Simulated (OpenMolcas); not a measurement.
# Eu³⁺ among point charges: CASSCF levels and susceptibility

How does a field of 8 point charges split the states of Eu³⁺, and what χT follows?

The numbers are computed with OpenMolcas 26.06 (state-averaged CASSCF, spin-orbit coupling by RASSI with atomic mean-field integrals), except any that are marked as measured or tabulated.

**1. Starting point**

| Property | Result |
| --- | --- |
| Species | Eu³⁺ (europium, Z = 63, 60 electrons) |
| Basis | ANO-RCC-VDZP [7s6p4d2f1g], 68 functions |
| Scalar Hamiltonian | DKH2, point nucleus |
| Inactive shells | 1s 2s 2p 3s 3p 3d 4s 4p 4d 5s 5p |
| Active space | 6 electrons in 7 orbitals (4f) |
| Some configurations of this space | 4f6 |
| Orbitals | optimised for the highest spin of each parity, averaged over all roots |

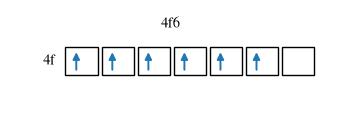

The shells outside the core, filled by Hund's rule for the drawing.

The ion sits among 8 point charges of -1 e arranged as a cube (Oh), 2.46 Å from the ion.

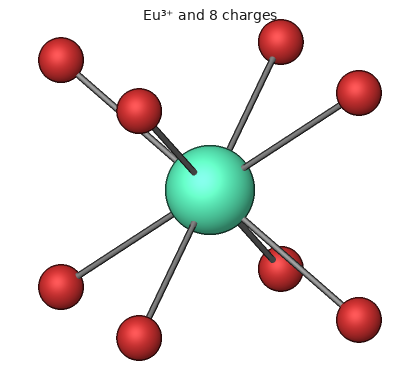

The ion and the point charges (red).

Each step is its own input file, run in one work folder so that later steps find the files of earlier ones. Only the result sections of each output are shown. Labels, J, g values, rates, χT and fits are worked out afterwards by a script from the matrices that RASSI stores. The input lists half of the charges; inversion (Group=XYZ) makes the rest.

**2. Basis and integrals**

The input, a.inp:

```
&GATEWAY
Coord
1

Eu 0.0 0.0 0.0
Basis=ANO-RCC-VDZP
Group=XYZ
NoMove
AngMom=0.0 0.0 0.0
AMFI
XField
4 Angstrom 0
1.420282 1.420282 1.420282 -1.000000
1.420282 1.420282 -1.420282 -1.000000
1.420282 -1.420282 1.420282 -1.000000
1.420282 -1.420282 -1.420282 -1.000000
&SEWARD
```

Started as:

```bash
OMP_NUM_THREADS=1 MOLCAS_MEM=2252 MOLCAS_PROJECT=a pymolcas a.inp > a.log
```

Standard output:

```text
Basis set label: EU.ANO-RCC...7S6P4D2F1G.

      Electronic valence basis set:
      ------------------
      Associated Effective Charge  63.000000 au
      Associated Actual Charge     63.000000 au
      Nuclear Model: Point charge

      Shell  nPrim  nBasis  Cartesian Spherical Contaminant
         s      25       7        X
         p      22       6        X
         d      15       4                 X
         f      11       2                 X
         g       4       1                 X
                  Relativistic Douglas-Kroll-Hess integrals:
                    - DKH order of Hamiltonian: 2
                    - DKH order of Properties : 0
                  Atomic mean-field integrals
```

**3. CASSCF: septets of even parity, 7 roots**

The input, a.inp:

```
&RASSCF
FileOrb=start.orb
Symmetry=1
Spin=7
nActEl=6 0 0
Inactive=15 12
Ras2=0 7
CIRoot=7 7 1
SDav=7
CIMx=300
Iter=120 100
PrWF=0.3
OrbListing=Nothing
MaxOrb=0
>>> COPY $Project.JobIph JOB001
```

Started as:

```bash
OMP_NUM_THREADS=1 MOLCAS_MEM=2252 MOLCAS_PROJECT=a pymolcas a.inp > a.log
```

start.orb holds the contracted functions of the basis, ordered by shell, or the orbitals of the step before.

Standard output (excerpt; [...] marks lines left out):

```text
[...]
      Number of active orbitals                  7
[...]
      Spin quantum number                      3.0
[...]
      Active orbitals                            0   7
[...]
      Number of CSFs                             7
      Number of root(s) required                 7
[...]
      Convergence after 10 iterations
[...]
      Natural orbitals and occupation numbers for root  1
      sym 2:   1.000000  -0.000000   1.000000   1.000000   1.000000   1.000000   1.000000
      Natural orbitals and occupation numbers for root  2
      sym 2:   1.000000   0.000000   1.000000   1.000000   1.000000   1.000000   1.000000
      Natural orbitals and occupation numbers for root  3
      sym 2:   1.000000   1.000000   0.000000   1.000000   1.000000   1.000000   1.000000
::    RASSCF root number  1 Total energy: -10838.69207468
::    RASSCF root number  2 Total energy: -10838.69106019
::    RASSCF root number  3 Total energy: -10838.69106019
::    RASSCF root number  4 Total energy: -10838.69106019
::    RASSCF root number  5 Total energy: -10838.69068607
::    RASSCF root number  6 Total energy: -10838.69068607
::    RASSCF root number  7 Total energy: -10838.69068607
```

**4. Reference wave functions, quintets of even parity, 140 roots**

The input, a.inp:

```
&RASSCF
FileOrb=start.orb
Symmetry=1
Spin=5
nActEl=6 0 0
Inactive=15 12
Ras2=0 7
CIRoot=140 140 1
SDav=140
CIMx=300
Iter=120 100
PrWF=0.3
OrbListing=Nothing
MaxOrb=0
CIOnly
>>> COPY $Project.JobIph JOB002
```

Standard output (excerpt; [...] marks lines left out):

```text
[...]
      Number of active orbitals                  7
[...]
      Spin quantum number                      2.0
[...]
      Active orbitals                            0   7
[...]
      Number of CSFs                           140
      Number of root(s) required               140
[...]
      Natural orbitals and occupation numbers for root  1
      sym 2:   0.800657   0.805816   0.948883   0.948208   0.850280   0.837973   0.808183
      Natural orbitals and occupation numbers for root  2
      sym 2:   0.930019   0.786171   0.783230   0.890437   0.872682   0.805816   0.931644
      Natural orbitals and occupation numbers for root  3
      sym 2:   0.783430   0.874925   0.928233   0.920295   0.897359   0.820328   0.775430
::    RASSCF root number  1 Total energy: -10838.58050916
::    RASSCF root number  2 Total energy: -10838.58050916
::    RASSCF root number  3 Total energy: -10838.58032698
[...]
::    RASSCF root number 27 Total energy: -10838.55867486
::    RASSCF root number 28 Total energy: -10838.55851562
::    RASSCF root number 29 Total energy: -10838.55851562
::    RASSCF root number 30 Total energy: -10838.55851562
```

CIOnly: the orbitals of an earlier block are kept, and only the CI is solved.

**5. Reference wave functions, triplets of even parity, 162 roots**

The input, a.inp:

```
&RASSCF
FileOrb=start.orb
Symmetry=1
Spin=3
nActEl=6 0 0
Inactive=15 12
Ras2=0 7
CIRoot=162 162 1
SDav=588
CIMx=300
Iter=120 100
PrWF=0.3
OrbListing=Nothing
MaxOrb=0
CIOnly
>>> COPY $Project.JobIph JOB003
```

Started as:

```bash
OMP_NUM_THREADS=1 MOLCAS_MEM=2252 MOLCAS_PROJECT=a pymolcas a.inp > a.log
```

Standard output (excerpt; [...] marks lines left out):

```text
[...]
      Number of active orbitals                  7
[...]
      Spin quantum number                      1.0
[...]
      Active orbitals                            0   7
[...]
      Number of CSFs                           588
      Number of root(s) required               162
[...]
      Natural orbitals and occupation numbers for root  1
      sym 2:   0.855036   0.829682   0.872254   0.855857   0.869059   0.871048   0.847063
      Natural orbitals and occupation numbers for root  2
      sym 2:   0.848898   0.829035   0.873377   0.854158   0.869928   0.867615   0.856989
      Natural orbitals and occupation numbers for root  3
      sym 2:   0.854195   0.857016   0.873216   0.848494   0.870214   0.829156   0.867708
::    RASSCF root number  1 Total energy: -10838.48694876
::    RASSCF root number  2 Total energy: -10838.48694876
::    RASSCF root number  3 Total energy: -10838.48694876
[...]
::    RASSCF root number 27 Total energy: -10838.47739997
::    RASSCF root number 28 Total energy: -10838.47739997
::    RASSCF root number 29 Total energy: -10838.47739997
::    RASSCF root number 30 Total energy: -10838.47735964
```

CIOnly: the orbitals of an earlier block are kept, and only the CI is solved.

**6. RASSI: spin-orbit coupling between the states**

The input, a.inp:

```
&RASSI
NrOfJobIphs=2 7 77
1 2 3 4 5 6 7
1 2 3 4 5 6 7 8 9 10 11 12 13 14 15 16 17 18 19 20 21 22 23 24 25 26 27
28 29 30 31 32 33 34 35 36 37 38 39 40 41 42 43 44 45 46 47 48 49 50 51
52 53 54 55 56 57 58 59 60 61 62 63 64 65 66 67 68 69 70 71 72 73 74 75
76 77
IphNames
JOB001
JOB002
EJob
SpinOrbit
DIPRint=1.0
SOCoupling=1000.0
Subsets=2
Property=9
'ANGMOM' 1 'ANGMOM' 2 'ANGMOM' 3 'MLTPL  1' 1 'MLTPL  1' 2 'MLTPL  1' 3
'AMFI' 1 'AMFI' 2 'AMFI' 3
SOProperty=3
'ANGMOM' 1 'ANGMOM' 2 'ANGMOM' 3
```

Started as:

```bash
OMP_NUM_THREADS=1 MOLCAS_MEM=2252 MOLCAS_PROJECT=a pymolcas a.inp > a.log
```

Standard output:

```text
SPIN-FREE ENERGIES:
  (Shifted by EMIN (a.u.) =     -10838.6920746799)

 SF State       Relative EMIN(au)   Rel lowest level(eV)    D:o, cm**(-1)      L_eff

     1             0.0000000000        0.0000000000              0.0000         3.0
     2             0.0010144884        0.0276056369            222.6545         3.0
     3             0.0010144884        0.0276056369            222.6545         3.0
     4             0.0010144884        0.0276056369            222.6545         3.0
     5             0.0013886081        0.0377859507            304.7642         3.0
     6             0.0013886081        0.0377859507            304.7642         3.0
     7             0.0013886081        0.0377859507            304.7642         3.0
     8             0.1115655190        3.0358524302          24485.8012         2.0
     9             0.1115655190        3.0358524302          24485.8012         2.0
    10             0.1117477017        3.0408098735          24525.7856         2.0
    11             0.1117477017        3.0408098735          24525.7856         2.0
    12             0.1117477017        3.0408098735          24525.7856         2.0
    13             0.1269991679        3.4558234117          27873.0956         8.0
    14             0.1270060950        3.4560119066          27874.6159         8.0
    15             0.1270060950        3.4560119066          27874.6159         8.0
    16             0.1270060950        3.4560119066          27874.6159         8.0
    17             0.1270097023        3.4561100661          27875.4076         8.0
    18             0.1270097023        3.4561100661          27875.4076         8.0
    19             0.1277432261        3.4760702655          28036.3975         8.0
    20             0.1277432261        3.4760702655          28036.3975         8.0
    21             0.1277432261        3.4760702655          28036.3975         8.0
    22             0.1278414228        3.4787423335          28057.9491         8.0
    23             0.1278414228        3.4787423335          28057.9491         8.0
    24             0.1278414228        3.4787423335          28057.9491         8.0
    25             0.1280688880        3.4849319785          28107.8720         8.0
    26             0.1280688880        3.4849319785          28107.8720         8.0
    27             0.1281128638        3.4861286206          28117.5236         8.0
    28             0.1281128638        3.4861286206          28117.5236         8.0
    29             0.1281128638        3.4861286206          28117.5236         8.0
    30             0.1331496207        3.6231857579          29222.9639         4.0
    31             0.1331496207        3.6231857579          29222.9639         4.0
    32             0.1331496207        3.6231857579          29222.9639         4.0
    33             0.1333998205        3.6299940402          29277.8764         4.0
    34             0.1333998205        3.6299940402          29277.8764         4.0
    35             0.1335590566        3.6343270753          29312.8247         4.0
    36             0.1335590566        3.6343270753          29312.8247         4.0
    37             0.1335590566        3.6343270753          29312.8247         4.0
    38             0.1337899414        3.6406097712          29363.4981         4.0
    39             0.1535658030        4.1787383798          33703.7980         5.0
    40             0.1535658030        4.1787383798          33703.7980         5.0
Eigenvalues of complex Hamiltonian:
   -----------------------------------
  (Shifted by EMIN (a.u.) =     -10838.6920746799)

 SO State       Relative EMIN(au)   Rel lowest level(eV)    D:o, cm**(-1)     J-value

     1            -0.0166717036        0.0000000000              0.0000         0.0
     2            -0.0150852117        0.0431706453            348.1947         0.6
     3            -0.0150852117        0.0431706448            348.1947         0.6
     4            -0.0150852117        0.0431706451            348.1947         1.0
     5            -0.0122925274        0.1191634569            961.1181         1.1
     6            -0.0122925274        0.1191634569            961.1181         1.8
     7            -0.0122925274        0.1191634570            961.1181         1.8
     8            -0.0118739336        0.1305539736           1052.9888         1.5
     9            -0.0118739336        0.1305539732           1052.9888         1.6
    10            -0.0081854252        0.2309233990           1862.5228         2.1
    11            -0.0081854252        0.2309233991           1862.5228         2.1
    12            -0.0081854252        0.2309233990           1862.5228         2.9
    13            -0.0081044970        0.2331255690           1880.2845         2.4
    14            -0.0081044970        0.2331255690           1880.2845         2.4
    15            -0.0081044970        0.2331255689           1880.2845         2.4
    16            -0.0079501018        0.2373268756           1914.1703         2.4
    17            -0.0038688406        0.3483836512           2809.9036         3.2
    18            -0.0035886167        0.3560089311           2871.4057         3.7
    19            -0.0035886167        0.3560089311           2871.4057         2.8
    20            -0.0035886167        0.3560089312           2871.4057         3.0
    21            -0.0033992949        0.3611606401           2912.9570         3.2
    22            -0.0033992949        0.3611606402           2912.9570         3.2
    23            -0.0031991487        0.3666068966           2956.8840         3.5
    24            -0.0031991487        0.3666068968           2956.8840         3.0
    25            -0.0031991487        0.3666068965           2956.8840         3.0
    26             0.0015248488        0.4951534169           3993.6816         4.6
    27             0.0015248488        0.4951534169           3993.6816         3.7
    28             0.0015248488        0.4951534169           3993.6816         3.7
    29             0.0015642266        0.4962249408           4002.3241         4.9
    30             0.0015642266        0.4962249410           4002.3241         3.5
    31             0.0015642266        0.4962249407           4002.3241         3.5
    32             0.0018793471        0.5047998073           4071.4850         3.5
    33             0.0018793471        0.5047998073           4071.4850         4.5
    34             0.0019002483        0.5053685573           4076.0723         3.6
    35             0.0019002483        0.5053685572           4076.0723         4.2
    36             0.0019002483        0.5053685573           4076.0723         4.3
    37             0.0070988411        0.6468294751           5217.0316         4.8
    38             0.0071670593        0.6486857869           5232.0037         4.9
    39             0.0071670593        0.6486857869           5232.0037         4.8
    40             0.0071670593        0.6486857868           5232.0037         4.7
    41             0.0072369880        0.6505886434           5247.3513         4.3
Weights of the five most important spin-orbit-free states for each spin-orbit state.

 SO State  Total energy (au)           Spin-free states, spin, and weights
 -------------------------------------------------------------------------------------------------------
    1        -0.016672       1 3.0  0.1585    2 3.0  0.1377    4 3.0  0.1377    3 3.0  0.1377    5 3.0  0.1278
    2        -0.015085       7 3.0  0.1888    6 3.0  0.1879    1 3.0  0.1656    4 3.0  0.1513    2 3.0  0.1355
    3        -0.015085       5 3.0  0.1889    6 3.0  0.1829    2 3.0  0.1822    1 3.0  0.1656    4 3.0  0.1350
    4        -0.015085       5 3.0  0.1878    3 3.0  0.1862    7 3.0  0.1830    1 3.0  0.1656    4 3.0  0.1315
    5        -0.012293       1 3.0  0.2845    4 3.0  0.2157    6 3.0  0.1842    3 3.0  0.1430    2 3.0  0.1041
    6        -0.012293       1 3.0  0.2845    2 3.0  0.2283    3 3.0  0.2114    5 3.0  0.1906    4 3.0  0.0231
    7        -0.012293       1 3.0  0.2845    4 3.0  0.2240    7 3.0  0.1849    2 3.0  0.1304    3 3.0  0.1083
    8        -0.011874       7 3.0  0.2232    6 3.0  0.2052    5 3.0  0.1846    3 3.0  0.1831    2 3.0  0.1509
    9        -0.011874       5 3.0  0.2240    4 3.0  0.2141    6 3.0  0.2035    7 3.0  0.1855    2 3.0  0.0888
   10        -0.008185       1 3.0  0.1824    4 3.0  0.1650    5 3.0  0.1620    6 3.0  0.1564    2 3.0  0.1529
   11        -0.008185       1 3.0  0.1824    2 3.0  0.1650    3 3.0  0.1619    7 3.0  0.1606    6 3.0  0.1491
   12        -0.008185       1 3.0  0.1824    4 3.0  0.1619    7 3.0  0.1578    3 3.0  0.1560    2 3.0  0.1522
```

These steps: 53 s of run time, 1 thread of Arm Neoverse V2, shared host.

States without spin-orbit coupling:

```
state  degeneracy  E (cm-1)  free-ion L (%)
  7A2           1         0         F (100)
  7T2           3       223         F (100)
  7T1           3       305         F (100)
   5E           2     24486         D (100)
  5T2           3     24526         D (100)
  5A1           1     27873         L (100)
  5T1           3     27875         L (100)
   5E           2     27875         L (100)
  5T2           3     28036         L (100)
  5T1           3     28058         L (100)
   5E           2     28108         L (100)
  5T2           3     28118         L (100)
  5T2           3     29223         G (100)
   5E           2     29278         G (100)
  5T1           3     29313         G (100)
  5A1           1     29363         G (100)
  5T1           3     33704         H (100)
   5E           2     33721         H (100)
  5T2           3     33866         H (100)
  5T1           3     33886         H (100)
```

With spin-orbit coupling:

```csv
E (cm-1),Degeneracy,Label,2S+1,J,abs mJ (%)
0.0,1,A1,7,0.03,0 (100)
348.2,3,T1,7,1.01,1 (67)
961.1,3,T2,7,2.01,1 (66)
1053,2,E,7,2.00,2 (50)
1863,3,T1,7,3.00,3 (42)
1880,3,T2,7,3.00,1 (42)
1914,1,A2,7,3.00,2 (100)
2810,1,A1,7,4.00,0 (58)
2871,3,T1,7,4.00,1 (58)
2913,2,E,7,4.00,2 (50)
2957,3,T2,7,4.00,3 (58)
3994,3,T2,7,5.00,2 (33)
4002,3,T1,7,5.00,5 (35)
4071,2,E,7,5.00,2 (50)
4076,3,T1,7,5.00,3 (54)
5217,1,A1,7,6.00,4 (87)
5232,3,T1,7,6.00,4 (33)
5247,3,T2,7,5.99,5 (41)
5307,1,A2,7,6.00,2 (69)
5318,3,T2,7,6.00,1 (53)
5321,2,E,7,6.00,0 (44)
22875,1,A1,5,0.00,0 (100)
23717,3,T1,5,1.00,1 (67)
25448,2,E,5,2.00,2 (50)
```

The table of states holds 20 of 35 computed; the rest, higher up, is left out.

Powder χT (cm³ K/mol): 0.01 at 2 K, 0.03 at 5 K, 0.06 at 10 K, 0.12 at 20 K, 0.29 at 50 K, 0.59 at 100 K, 0.85 at 150 K, 1.06 at 200 K, 1.22 at 250 K, 1.34 at 300 K.

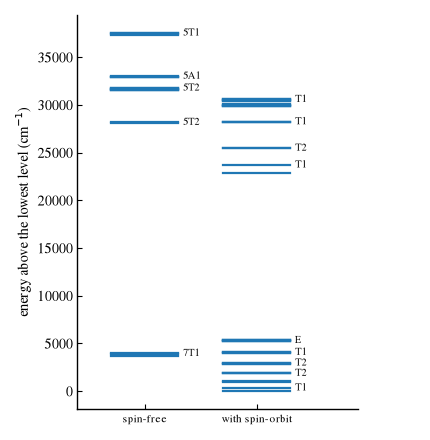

The states in the field without (left) and with (right) spin-orbit coupling.

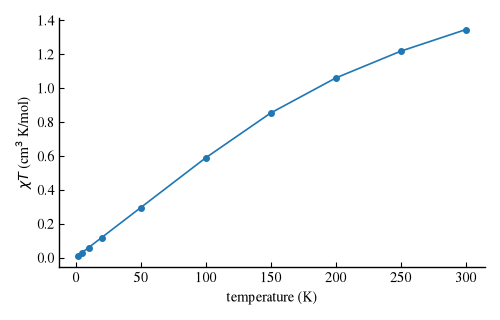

χT against temperature.

Orbitals of the lowest block (energies include the constant potential of the surroundings):

```
shell     space  energy (hartree)  mean occupation  ⟨r²⟩ (bohr²)
   1s  inactive        -1789.1266            2.000      0.000645
   2s  inactive         -297.8407            2.000        0.0106
   2p  inactive         -265.6637            6.000       0.00853
   3s  inactive          -66.9939            2.000        0.0706
   3p  inactive          -56.7062            6.000        0.0707
   3d  inactive          -42.6739           10.000        0.0598
   4s  inactive          -13.7087            2.000         0.361
   4p  inactive          -10.2072            6.000         0.406
   4d  inactive           -5.1466           10.000         0.496
   4f      RAS2                              6.000         0.912
   5s  inactive           -1.3507            2.000          2.15
   5p  inactive           -0.3803            6.000          2.80
```

**7. Results**

```
                                            quantity                            value
                                              method                           CASSCF
                              spin-free ground state  7A2, 1-fold in its orbital part
first state of the same spin within the active space                  7T2 at 223 cm⁻¹
                                        lowest level                        1-fold A1
                                          next level                       348.2 cm⁻¹
                                         χT at 300 K                   1.34 cm³ K/mol
                           effective moment at 300 K                          3.28 μB
```

In words: The spin-free ground state (7A2) comes to 100 % from free-ion F terms and keeps the highest spin of the shell. The quintets, triplets rest on orbitals optimised for another spin in at least one step, which raises them against the optimised states. Not all states of the active space went into the spin-orbit step. High states of lower spin are left out of the spin-orbit mixing, and CASSCF puts spin-flip levels too high. Point charges carry no covalency, so the field is a model and not that of real ligands.
